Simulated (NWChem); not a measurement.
# C2H5F (SMILES CCF): SVWN5/aug-cc-pVDZ

Wanted: energy and gradient of C2H5F. The job is set up through an ASE script.

The calculation is run with NWChem 7.3.0.

1 further run of the same task is left out (set aside as unsound or not needed).

## (1) The system as given

C2H5F has 8 atoms, charge 0, and is taken as a singlet. As SMILES, `CCF`. The coordinates come from a PBE0-D4/def2-TZVP relaxation.

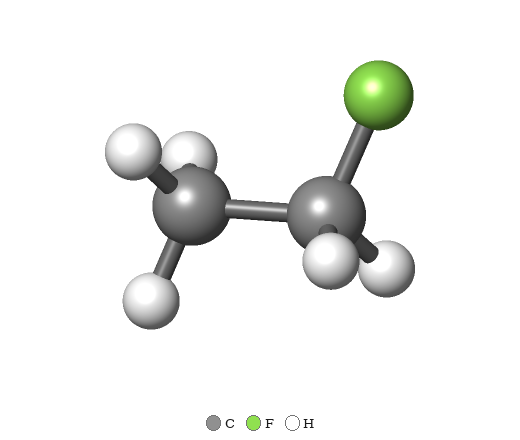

Viewed from a chosen angle; carbon grey, fluorine green, hydrogen white.

## (2) Energy and forces at SVWN5/aug-cc-pVDZ

sp.xyz reads:

```xyz
8

C     -0.431700     0.566900    -0.264600
C      0.378400    -0.599100     0.230500
F      1.663300    -0.186400     0.546500
H     -1.443900     0.237400    -0.512600
H      0.018600     0.998500    -1.160400
H     -0.500300     1.343000     0.499800
H      0.464000    -1.381500    -0.529800
H     -0.056300    -1.036000     1.134800
```

run.py reads:

```python
from ase.io import read
from ase.calculators.nwchem import NWChem

system = read('sp.xyz')

calc = NWChem(
    label='sp',
    theory='dft',
    memory='2200 mb',
    basis='aug-cc-pVDZ',
    basispar='spherical bse',
    dft={'xc': 'slater vwn_5', 'mult': '1', 'grid': 'fine', 'convergence': 'energy 1e-08', 'iterations': '100', 'mulliken': None},
)
system.calc = calc

forces = system.get_forces()
e = system.get_potential_energy()
print(f"E = {e:.6f} eV")
print("forces (eV/A):")
for s, f in zip(system.symbols, forces):
    print(f"{s:2s} {f[0]:10.5f} {f[1]:10.5f} {f[2]:10.5f}")
print("dipole (e A):", system.get_dipole_moment().round(4))
```

Launch:

```
export ASE_NWCHEM_COMMAND="nwchem PREFIX.nwi > PREFIX.nwo"
python run.py
```

Q: Predict the results. Wanted: total energy; dipole moment; HOMO energy; LUMO energy; HOMO–LUMO gap; largest force on an atom.

**Answer.** As computed:

Level: SVWN5/aug-cc-pVDZ.

```
                quantity          value
            total energy  -177.67912 Eh
           dipole moment         1.88 D
             HOMO energy       -7.74 eV
             LUMO energy       -0.46 eV
           HOMO–LUMO gap        7.28 eV
largest force on an atom     0.667 eV/Å
```

**Reading.** The largest force is 0.67 eV/Å: the shape isn't a stationary point for this species at this level. Experiment gives 1.96 D for the dipole moment (NIST CCCBDB), so the computed value is 0.08 D (4 %) too low.

**Sources of the measured values.**

From NIST CCCBDB, for the gas: dipole moment 1.96 D.

Cost: the NWChem run behind this (8 atoms in its input) needed 28 s on one thread of Intel Xeon Platinum 8488C (Sapphire Rapids). The host was shared with other jobs.
